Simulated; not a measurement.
# The antisite Ca_Si (site 2) in CaMg3Si4O12 (C2) at charge −2

How does the lattice of CaMg3Si4O12 (C2) respond to Ca_Si (site 2) at charge −2, and which states lie at the filling edge? The model is a cell of 80 host atoms with 1 Si taken out and 1 Ca put in.

Program: an electronic-structure code. Level of theory: plane-wave PAW DFT, PBEsol; relaxation and single points of a defect supercell at fixed charge in a uniform background. Results are calculated unless marked as measured.

### 1. Starting point

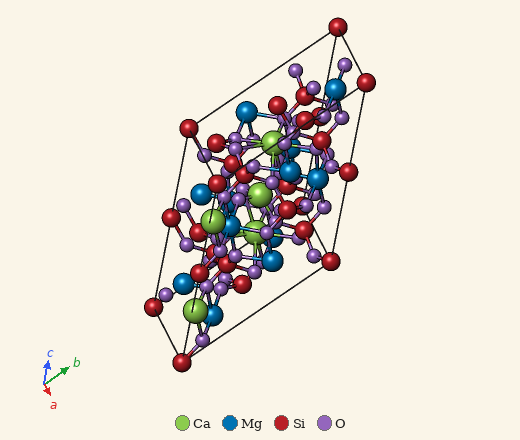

The cell as given, slightly off an axis (calcium green, magnesium blue, silicon red, oxygen purple). Bonds to atoms that aren't drawn are left out. Some periodic images of atoms are drawn too.

The cell holds 80 atoms: 5 Ca, 12 Mg, 15 Si and 48 O. Its edges and angles: a = 10.321 Å, b = 9.607 Å, c = 13.176 Å, α = 51.0°, β = 61.9°, γ = 82.7°. It derives from CaMg3Si4O12 (space group C2). Nearest the centre at fractional (0.444, 0.060, 0.647): Ca22 at 0.00 Å, O56 at 1.61 Å, O38 at 1.62 Å, O74 at 1.67 Å, O71 at 1.68 Å, Si26 at 3.08 Å, Si27 at 3.12 Å, Mg14 at 3.13 Å. The cell carries charge −2.

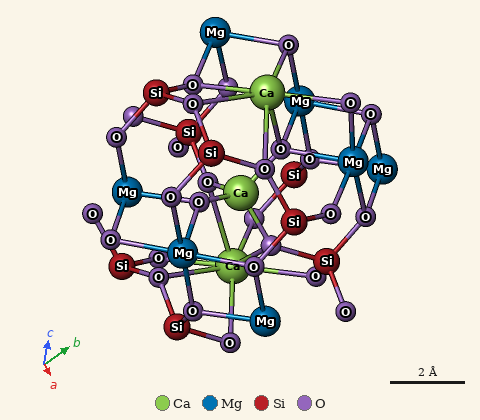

The atoms within 5 Å of the centre.

The host's dielectric constants go in as inputs: principal values (2.94, 2.96, 3.04) for the electrons alone, principal values (7.02, 8.02, 8.51) with the ions, from a response run on this crystal (DFPT, PBEsol) at that run's own cell.

The cell's shortest repeat is 9.6 Å.

### 2. Relaxing the atoms, PBEsol

Each atom starts 0.05 Å or so off its site in a random direction. Forces are taken at one point at (¼, ¼, ¼). The cell holds 2 electrons more than the neutral one, with a uniform background that keeps it neutral on the whole.

Contents of qm2.relax/input.yaml:

```yaml
crystal:
  lattice:
    - [-1.56522574, 8.88673613, 5.01060885]
    - [8.16220748, 0.0, 5.06687067]
    - [9.72743322, 8.88673613, 0.05626182]
  atoms:
    - { symbol: Ca, position: [0.40057932, 0.09942068, 0.40057932] }
    - { symbol: Ca, position: [0.40057932, 0.09942068, 0.90057932] }
    - { symbol: Ca, position: [0.90057932, 0.59942068, 0.40057932] }
    - { symbol: Ca, position: [0.90057932, 0.59942068, 0.90057932] }
    - { symbol: Mg, position: [0.20434025, 0.29565975, 0.20434025] }
    - { symbol: Mg, position: [0.20434025, 0.29565975, 0.70434025] }
    - { symbol: Mg, position: [0.70434025, 0.79565975, 0.20434025] }
    - { symbol: Mg, position: [0.70434025, 0.79565975, 0.70434025] }
    - { symbol: Mg, position: [0.04814516, 0.95185484, 0.04814516] }
    - { symbol: Mg, position: [0.04814516, 0.95185484, 0.54814516] }
    - { symbol: Mg, position: [0.54814516, 0.45185484, 0.04814516] }
    - { symbol: Mg, position: [0.54814516, 0.45185484, 0.54814516] }
    - { symbol: Mg, position: [0.37229638, 0.62770362, 0.37229638] }
    - { symbol: Mg, position: [0.37229638, 0.62770362, 0.87229638] }
    - { symbol: Mg, position: [0.87229638, 0.12770362, 0.37229638] }
    - { symbol: Mg, position: [0.87229638, 0.12770362, 0.87229638] }
    - { symbol: Si, position: [0.14703778, 0.34875196, 0.44414835] }
    - { symbol: Si, position: [0.14703778, 0.34875196, 0.94414835] }
    - { symbol: Si, position: [0.64703778, 0.84875196, 0.44414835] }
    - { symbol: Si, position: [0.64703778, 0.84875196, 0.94414835] }
    - { symbol: Si, position: [0.44414835, 0.06006191, 0.14703778] }
    - { symbol: Si, position: [0.44414835, 0.06006191, 0.64703778] }
    - { symbol: Si, position: [0.94414835, 0.56006191, 0.14703778] }
    - { symbol: Si, position: [0.94414835, 0.56006191, 0.64703778] }
    - { symbol: Si, position: [0.10340743, 0.90791398, 0.30247224] }
    - { symbol: Si, position: [0.10340743, 0.90791398, 0.80247224] }
    - { symbol: Si, position: [0.60340743, 0.40791398, 0.30247224] }
    - { symbol: Si, position: [0.60340743, 0.40791398, 0.80247224] }
    - { symbol: Si, position: [0.30247224, 0.68620635, 0.10340743] }
    - { symbol: Si, position: [0.30247224, 0.68620635, 0.60340743] }
    - { symbol: Si, position: [0.80247224, 0.18620635, 0.10340743] }
    - { symbol: Si, position: [0.80247224, 0.18620635, 0.60340743] }
    - { symbol: O, position: [0.18391684, 0.2127018, 0.4063647] }
    - { symbol: O, position: [0.18391684, 0.2127018, 0.9063647] }
    - { symbol: O, position: [0.68391684, 0.7127018, 0.4063647] }
    - { symbol: O, position: [0.68391684, 0.7127018, 0.9063647] }
    - { symbol: O, position: [0.4063647, 0.19701666, 0.18391684] }
    - { symbol: O, position: [0.4063647, 0.19701666, 0.68391684] }
    - { symbol: O, position: [0.9063647, 0.69701666, 0.18391684] }
    - { symbol: O, position: [0.9063647, 0.69701666, 0.68391684] }
    - { symbol: O, position: [0.06554872, 0.04019463, 0.3446763] }
    - { symbol: O, position: [0.06554872, 0.04019463, 0.8446763] }
    - { symbol: O, position: [0.56554872, 0.54019463, 0.3446763] }
    - { symbol: O, position: [0.56554872, 0.54019463, 0.8446763] }
    - { symbol: O, position: [0.3446763, 0.54958035, 0.06554872] }
    - { symbol: O, position: [0.3446763, 0.54958035, 0.56554872] }
    - { symbol: O, position: [0.8446763, 0.04958035, 0.06554872] }
    - { symbol: O, position: [0.8446763, 0.04958035, 0.56554872] }
    - { symbol: O, position: [0.23958827, 0.37304052, 0.00408905] }
    - { symbol: O, position: [0.23958827, 0.37304052, 0.50408905] }
    - { symbol: O, position: [0.73958827, 0.87304052, 0.00408905] }
    - { symbol: O, position: [0.73958827, 0.87304052, 0.50408905] }
    - { symbol: O, position: [0.00408905, 0.38328216, 0.23958827] }
    - { symbol: O, position: [0.00408905, 0.38328216, 0.73958827] }
    - { symbol: O, position: [0.50408905, 0.88328216, 0.23958827] }
    - { symbol: O, position: [0.50408905, 0.88328216, 0.73958827] }
    - { symbol: O, position: [0.01344268, 0.90595329, 0.23249688] }
    - { symbol: O, position: [0.01344268, 0.90595329, 0.73249688] }
    - { symbol: O, position: [0.51344268, 0.40595329, 0.23249688] }
    - { symbol: O, position: [0.51344268, 0.40595329, 0.73249688] }
    - { symbol: O, position: [0.23249688, 0.84810715, 0.01344268] }
    - { symbol: O, position: [0.23249688, 0.84810715, 0.51344268] }
    - { symbol: O, position: [0.73249688, 0.34810715, 0.01344268] }
    - { symbol: O, position: [0.73249688, 0.34810715, 0.51344268] }
    - { symbol: O, position: [0.45978569, 0.79368823, 0.05974129] }
    - { symbol: O, position: [0.45978569, 0.79368823, 0.55974129] }
    - { symbol: O, position: [0.95978569, 0.29368823, 0.05974129] }
    - { symbol: O, position: [0.95978569, 0.29368823, 0.55974129] }
    - { symbol: O, position: [0.05974129, 0.68678478, 0.45978569] }
    - { symbol: O, position: [0.05974129, 0.68678478, 0.95978569] }
    - { symbol: O, position: [0.55974129, 0.18678478, 0.45978569] }
    - { symbol: O, position: [0.55974129, 0.18678478, 0.95978569] }
    - { symbol: O, position: [0.28693546, 0.96796815, 0.1809872] }
    - { symbol: O, position: [0.28693546, 0.96796815, 0.6809872] }
    - { symbol: O, position: [0.78693546, 0.46796815, 0.1809872] }
    - { symbol: O, position: [0.78693546, 0.46796815, 0.6809872] }
    - { symbol: O, position: [0.1809872, 0.56410919, 0.28693546] }
    - { symbol: O, position: [0.1809872, 0.56410919, 0.78693546] }
    - { symbol: O, position: [0.6809872, 0.06410919, 0.28693546] }
    - { symbol: O, position: [0.6809872, 0.06410919, 0.78693546] }
  supercell: [1, 1, 1]
  defects: [{ substitution: { at: 21, symbol: Ca } }]
total_charge: -2
basis:
  ecutwfc: 420
  xc_grid: 2
hamiltonian:
  xc: pbesol
kpoints:
  mp_grid: { grid: [1, 1, 1], shift: [0.25, 0.25, 0.25] }
scf:
  occupations: { method: fixed }
  max_iter: 100
output:
  forces: true
  charged_corrections:
    epsilon: [[2.95, 0.0, 0.03], [0.0, 2.96, 0.0], [0.03, 0.0, 3.03]]
    static_epsilon: [[8.32, 0.0, -0.49], [0.0, 8.02, 0.0], [-0.49, 0.0, 7.21]]
relax:
  f_tol: 0.02
  max_steps: 80
  random_displacement: { amplitude: 0.05, seed: 3648 }
checkpoint:
  write: "../qm2.relax.run"
  compress: false
  write_wavefunctions: true
  write_every: 100000
```

The run is started by

```
$ dft run input.yaml --threads 4 --pin off --max-ram 7536MiB --backend cpu --events-out ev --progress --plain --runs-dir out
```

Numbers of over 12 decimals in the logs are rounded to 6 here.

The log of the run:

```text
[... repeated set-up lines and file paths are left out, and long positions are rounded to six places ...]
Engine: dft, x86_64-unknown-linux-gnu
Pseudopotentials: kind: paw
Pseudopotential: Ca, paw, valence charge 10, recommended cutoff 420 eV (normal), Ca.paw
Pseudopotential: Mg, paw, valence charge 10, recommended cutoff 420 eV (normal), Mg.paw
Pseudopotential: Si, paw, valence charge 4, recommended cutoff 420 eV (normal), Si.paw
Pseudopotential: O, paw, valence charge 6, recommended cutoff 420 eV (normal), O.paw
Functional definition: PBEsol
  exchange = pbesol_x
  correlation = pbesol_c
Crystal: 80 atoms, lattice volume = 867.851 Å³
Basis set: ecut = 420 eV, 16945 PW (Γ), exchange–correlation on 144×144×180 points (8 copies of the dense FFT grid, shifted against one another)
Bands: 340, of which v1, the nominal top of the filled ones, is band 260 counted from 1 (259 counted from 0)
Symmetry: 1 space group operations
k-points: 1
Non-local potential: Ca, projectors of the file, l = 0: 3, l = 1: 2, l = 2: 2
Non-local potential: Mg, projectors of the file, l = 0: 3, l = 1: 2, l = 2: 1
Non-local potential: Si, projectors of the file, l = 0: 2, l = 1: 2, l = 2: 2
Non-local potential: O, projectors of the file, l = 0: 2, l = 1: 2, l = 2: 1
PAW form: soft (Blöchl's): semilocal exchange-correlation on the pseudo side does not see the compensation charge
PAW frozen core: Ca, regenerated for the run's functional, and the local potential with it (the file was generated under x = pbe(κ = 0.804, μ = 0.219515), c = pbe(β = 0.066725))
PAW frozen core: Mg, regenerated for the run's functional, and the local potential with it (the file was generated under x = pbe(κ = 0.804, μ = 0.219515), c = pbe(β = 0.066725))
PAW frozen core: Si, regenerated for the run's functional, and the local potential with it (the file was generated under x = pbe(κ = 0.804, μ = 0.219515), c = pbe(β = 0.066725))
PAW frozen core: O, regenerated for the run's functional, and the local potential with it (the file was generated under x = pbe(κ = 0.804, μ = 0.219515), c = pbe(β = 0.066725))
PAW one-centre angular grid: Ca, 110 points (default); XC on 64 Gauss nodes
PAW one-centre angular grid: Mg, 110 points (default); XC on 64 Gauss nodes
PAW one-centre angular grid: Si, 110 points (default); XC on 64 Gauss nodes
PAW one-centre angular grid: O, 110 points (default); XC on 64 Gauss nodes
Initial density: superposition of atomic densities (neutral atoms scaled as one to the charged cell's electrons: chi_scale 0, normalization atom), corrected by the library's trained network
Initial wavefunctions: pseudopotential atomic-orbital guess
Functional: x = pbesol(κ = 0.804, μ = 0.123457), c = pbesol(β = 0.046)
SCF iter   1: F=—  HF=-68232.596684 eV  |F-HF|=—  |Δ(HF+E_count)|=         —  Δρ=2.31e-2  dr2=4.18e0  ethr=1.77e-3  ⟨swp⟩=5.0  Hψ=1054  notcnv=0  defer=77
preconditioner: auto → Resta (q_TF=auto, 2.505 Å⁻¹)  ε∞=3.5  [insulator: Δε(μ)=1.794 eV  Ē_g=16.331 eV  n_scr=226 (ndim 8)  ℏωp=25.6 eV  f_vac=0.009  ε∞_Penn≈3.5]
SCF iter   2: F=—  HF=-68231.355358 eV  |F-HF|=—  |Δ(HF+E_count)|=    1.24e0  Δρ=6.40e-3  dr2=3.52e-1  ethr=8.03e-4  ⟨swp⟩=2.0  Hψ=495  notcnv=0  defer=77
SCF iter   3: F=—  HF=-68231.267294 eV  |F-HF|=—  |Δ(HF+E_count)|=   8.81e-2  Δρ=2.83e-3  dr2=1.11e-1  ethr=6.78e-5  ⟨swp⟩=2.0  Hψ=558  notcnv=0  defer=78
SCF iter   4: F=—  HF=-68231.239502 eV  |F-HF|=—  |Δ(HF+E_count)|=   2.78e-2  Δρ=1.71e-3  dr2=2.17e-2  ethr=2.13e-5  ⟨swp⟩=3.0  Hψ=483  notcnv=0  defer=78
SCF iter   5: F=—  HF=-68231.235338 eV  |F-HF|=—  |Δ(HF+E_count)|=   4.16e-3  Δρ=4.89e-4  dr2=1.68e-3  ethr=4.17e-6  ⟨swp⟩=3.0  Hψ=520  notcnv=0  defer=78
SCF iter   6: F=—  HF=-68231.235770 eV  |F-HF|=—  |Δ(HF+E_count)|=   4.32e-4  Δρ=1.96e-4  dr2=2.91e-4  ethr=3.24e-7  ⟨swp⟩=3.0  Hψ=429  notcnv=0  defer=78
SCF iter   7: F=—  HF=-68231.235780 eV  |F-HF|=—  |Δ(HF+E_count)|=   1.04e-5  Δρ=7.15e-5  dr2=3.58e-5  ethr=5.60e-8  ⟨swp⟩=3.0  Hψ=640  notcnv=0  defer=78
SCF iter   8: F=-68231.235787 eV  HF=-68231.235786 eV  |F-HF|=3.85e-7  |Δ(HF+E_count)|=   5.85e-6  Δρ=2.01e-5  dr2=3.06e-6  ethr=1.92e-9  ⟨swp⟩=5.0  Hψ=1074  notcnv=0
SCF 1 converged in 8 iterations: F = -68231.235787 eV  dr2 = 3.06e-6
  greatest PAW one-centre occupation: 1.000 electrons in one spin orbital (limit 2), on the Mg atom at site 8 (counted from 0), in its partial waves of l = 0
relax step   1: F+E_penalty+E_count = -68231.23578656 eV  Δ(F+E_penalty+E_count) = +0.000e0 eV  max|allowed force component| = 2.061e1 eV/Å  Δτ_max = 0.0000 Å  (8 SCF iters, dr2 threshold 1.00e-5 eV, accepted)
[... the SCF cycles and remarks between the steps are left out from here to the last step ...]
relax step   2: F+E_penalty+E_count = -68241.76052993 eV  Δ(F+E_penalty+E_count) = -1.052e1 eV  max|allowed force component| = 9.161e0 eV/Å  Δτ_max = 0.1944 Å  (6 SCF iters, dr2 threshold 1.00e-4 eV, accepted)
relax step   3: F+E_penalty+E_count = -68246.30783954 eV  Δ(F+E_penalty+E_count) = -4.547e0 eV  max|allowed force component| = 1.933e0 eV/Å  Δτ_max = 0.1948 Å  (6 SCF iters, dr2 threshold 1.00e-4 eV, accepted)
relax step   4: F+E_penalty+E_count = -68247.34148790 eV  Δ(F+E_penalty+E_count) = -1.034e0 eV  max|allowed force component| = 5.358e-1 eV/Å  Δτ_max = 0.1925 Å  (6 SCF iters, dr2 threshold 1.00e-4 eV, accepted)
relax step   5: F+E_penalty+E_count = -68247.68250996 eV  Δ(F+E_penalty+E_count) = -3.410e-1 eV  max|allowed force component| = 5.560e-1 eV/Å  Δτ_max = 0.2000 Å  (7 SCF iters, dr2 threshold 1.79e-5 eV, accepted)
relax step   6: F+E_penalty+E_count = -68247.86242309 eV  Δ(F+E_penalty+E_count) = -1.799e-1 eV  max|allowed force component| = 4.331e-1 eV/Å  Δτ_max = 0.1956 Å  (7 SCF iters, dr2 threshold 2.38e-5 eV, accepted)
relax step   7: F+E_penalty+E_count = -68247.88139397 eV  Δ(F+E_penalty+E_count) = -1.897e-2 eV  max|allowed force component| = 5.041e-1 eV/Å  Δτ_max = 0.2000 Å  (7 SCF iters, dr2 threshold 1.00e-4 eV, accepted)
relax step   8: F+E_penalty+E_count = -68247.95447969 eV  Δ(F+E_penalty+E_count) = -7.309e-2 eV  max|allowed force component| = 1.591e-1 eV/Å  Δτ_max = 0.1048 Å  (6 SCF iters, dr2 threshold 1.00e-4 eV, accepted)
relax step   9: F+E_penalty+E_count = -68247.95117248 eV  Δ(F+E_penalty+E_count) = +3.307e-3 eV  max|allowed force component| = 1.227e-1 eV/Å  Δτ_max = 0.2000 Å  (7 SCF iters, dr2 threshold 2.52e-6 eV, rejected (line search))
relax step  10: F+E_penalty+E_count = -68247.97005037 eV  Δ(F+E_penalty+E_count) = -1.557e-2 eV  max|allowed force component| = 6.522e-2 eV/Å  Δτ_max = 0.0958 Å  (9 SCF iters, accepted)
relax step  11: F+E_penalty+E_count = -68247.97344156 eV  Δ(F+E_penalty+E_count) = -3.391e-3 eV  max|allowed force component| = 2.404e-2 eV/Å  Δτ_max = 0.0236 Å  (7 SCF iters, dr2 threshold 4.24e-7 eV, accepted)
SCF iter   1: F=—  HF=-68247.973895 eV  |F-HF|=—  |Δ(HF+E_count)|=         —  Δρ=4.02e-4  dr2=1.05e-3  ethr=1.39e-6  ⟨swp⟩=5.0  Hψ=631  notcnv=0  defer=78
SCF iter   2: F=—  HF=-68247.973667 eV  |F-HF|=—  |Δ(HF+E_count)|=   2.28e-4  Δρ=2.03e-4  dr2=2.41e-4  ethr=2.03e-7  ⟨swp⟩=2.0  Hψ=518  notcnv=0  defer=78
SCF iter   3: F=—  HF=-68247.973603 eV  |F-HF|=—  |Δ(HF+E_count)|=   6.38e-5  Δρ=7.54e-5  dr2=4.13e-5  ethr=4.63e-8  ⟨swp⟩=2.0  Hψ=504  notcnv=0  defer=76
SCF iter   4: F=—  HF=-68247.973749 eV  |F-HF|=—  |Δ(HF+E_count)|=   1.46e-4  Δρ=1.85e-5  dr2=2.33e-6  ethr=7.94e-9  ⟨swp⟩=2.0  Hψ=435  notcnv=0  defer=75
SCF iter   5: F=—  HF=-68247.973749 eV  |F-HF|=—  |Δ(HF+E_count)|=   1.38e-8  Δρ=6.46e-6  dr2=2.80e-7  ethr=4.47e-10  ⟨swp⟩=2.0  Hψ=503  notcnv=0  defer=75
SCF iter   6: F=-68247.973749 eV  HF=-68247.973749 eV  |F-HF|=5.84e-8  |Δ(HF+E_count)|=   6.44e-8  Δρ=3.73e-6  dr2=9.82e-8  ethr=1.92e-11  ⟨swp⟩=4.0  Hψ=1071  notcnv=0
SCF 12 converged in 6 iterations: F = -68247.973749 eV  dr2 = 9.82e-8
relax step  12: F+E_penalty+E_count = -68247.97374943 eV  Δ(F+E_penalty+E_count) = -3.079e-4 eV  max|allowed force component| = 7.140e-3 eV/Å  Δτ_max = 0.0046 Å  (6 SCF iters, accepted)
NSCF: frozen V_eff on 1 k-points
the band table was solved once a step of the walk had ended and its energy, with any forces and stress, was formed, with the checks that follow a solve (1531 applications of the Hamiltonian). They found nothing against the state; [...]
SCF converged after 6 iterations
Free energy (F): -68247.973749 eV
Harris-Foulkes:  -68247.973749 eV  (|F-HF|=5.84e-8)
Internal energy: -68247.973749 eV  (E = F + TS)
E sigma→0 (E₀):  -68247.973749 eV
Fermi energy:    7.128123 eV
--- Per-component energies (eV) ---
  E_band       = -4825.478968
  E_kinetic    = 11571.571292
  E_local      = -40398.590570  (includes V_loc(G=0)·N_el)
  E_nonlocal   = 4164.073679
  E_hartree    = 14432.490373
  E_xc         = -5425.425959
  E_vxc        = -6600.808724  (∫ρ·V_xc dr)
  E_paw        = -22386.498336  (= ΣΔE_a)
  E_vpaw       = -2426.824265  (= ΣTr[D̂ρ^β])
  E_aug_tail   = 0.121221  (compensation charges beyond the density's cutoff)
  E_ewald      = -30209.182998
  E_core_change = 3.467548  (= ΣΔE_core)
  E_smearing   = -0.000000  (= −TS)
  E_closure    = -0.000000  (closes the sum)
  E_deformation_potential = -31.391299  (in the stress; not in F)
  Σ components = -68247.973749   (vs F -68247.973749, Δ=0.00e0)
--- Forces (eV/Å), atoms counted from 1 ---
  atom   1  Ca     0.00074408     0.00298485     0.00507865
  atom   2  Ca     0.00201272     0.00061506     0.00121266
  [... 9 atoms left out ...]
  atom  12  Mg    -0.00005018    -0.00002424     0.00382901
  [... 1 atom left out ...]
  atom  14  Mg    -0.00030479    -0.00155631     0.00118164
  [... 7 atoms left out ...]
  atom  22  Ca     0.00381983     0.00396162     0.00090712
  [... 3 atoms left out ...]
  atom  26  Si     0.00024378    -0.00355372    -0.00280868
  atom  27  Si    -0.00106861     0.00257356     0.00120386
  [... 10 atoms left out ...]
  atom  38  O     -0.00365646    -0.00015881    -0.00157885
  [... 17 atoms left out ...]
  atom  56  O     -0.00345762     0.00026037    -0.00234169
  [... 7 atoms left out ...]
  atom  64  O     -0.00050154    -0.00003847     0.00244221
  [... 6 atoms left out ...]
  atom  71  O     -0.00079733    -0.00027230     0.00127190
  [... 2 atoms left out ...]
  atom  74  O     -0.00014184    -0.00263398    -0.00178234
  [... 6 atoms left out ...]
  max |Σ_I F_I| component: 1.60e-4 eV/Å
--- Charged-cell corrections in eV (Makov–Payne, q = -2.000 e, ε = [[8.320, 0.000, -0.490], [0.000, 8.020, 0.000], [-0.490, 0.000, 7.210]]) ---
  F (periodic)     = -68247.973749  (uncorrected; the corrections below are reported, never added to it)
  E_corr1          = +1.109606  (monopole, q²α_M/2ε̄L, of the cell on which ε is isotropic)
  F Makov-Payne    = -68246.864143  (F + E_corr1; no measured alignment; for a localised charge, not one spread in a band: unchecked)
  no potential alignment in this run, which stands beside a crystal: run the host's input off dft write-host-input, and read the two finished runs by dft place-levels (neither reads a slab, a wire or a sheet, whose cell leaves a vacuum)
--- Band table (eV) ---
  k-point 0: bands = ["-66.9390", "-66.8645", "-66.4176", "-66.1994", [... 332 left out ...] "16.8767", "16.9605", "17.0228", "17.0504"]
--- Relaxed structure (12 steps of the walk, 11 accepted, 0 SCFs on fresh bases) ---
  F+E_penalty+E_count = -68247.97374943 eV   max|allowed force component| = 7.140e-3 eV/Å
  atoms:
    - { symbol: Ca, position: [0.393999, 0.098151, 0.405661] }
    - { symbol: Ca, position: [0.400122, 0.104764, 0.890986] }
    [... 9 atoms left out ...]
    - { symbol: Mg, position: [0.544616, 0.456008, 0.552019] }
    [... 1 atom left out ...]
    - { symbol: Mg, position: [0.366407, 0.617713, 0.889819] }
    [... 7 atoms left out ...]
    - { symbol: Ca, position: [0.488622, 0.077480, 0.621535] }
    [... 3 atoms left out ...]
    - { symbol: Si, position: [0.115623, 0.918400, 0.784331] }
    - { symbol: Si, position: [0.638201, 0.423892, 0.272802] }
    [... 10 atoms left out ...]
    - { symbol: O, position: [0.397830, 0.227405, 0.689648] }
    [... 17 atoms left out ...]
    - { symbol: O, position: [0.500617, 0.832880, 0.793728] }
    [... 7 atoms left out ...]
    - { symbol: O, position: [0.728531, 0.344267, 0.522810] }
    [... 6 atoms left out ...]
    - { symbol: O, position: [0.665806, 0.227041, 0.385868] }
    [... 2 atoms left out ...]
    - { symbol: O, position: [0.284492, 0.983081, 0.649602] }
    [... 6 atoms left out ...]
```

It took 2.4 min on 4 threads of Intel Xeon Platinum 8175M at 2.50GHz (Skylake/Cascade Lake), shared host; peak memory 2 GiB; 8.6 min of CPU time.

(Part 1 of 2 ends here.)

[Logs are printed without paths, hosts, clocks, repeated set-up lines and the standing remarks that a program may print on its own settings, such as how far it seeks lower states.]

[Hosts, paths, dates, database ids (printed as entryN), source tags and the programs' standing remarks are cut or masked in the printed files.]

[A defect's name tells the site on which it was built; relaxed atoms can leave that site.]

[For some hosts the program warned that the k-mesh of the response run may be too coarse for force constants and the static dielectric constant; such warnings are not shown here.]
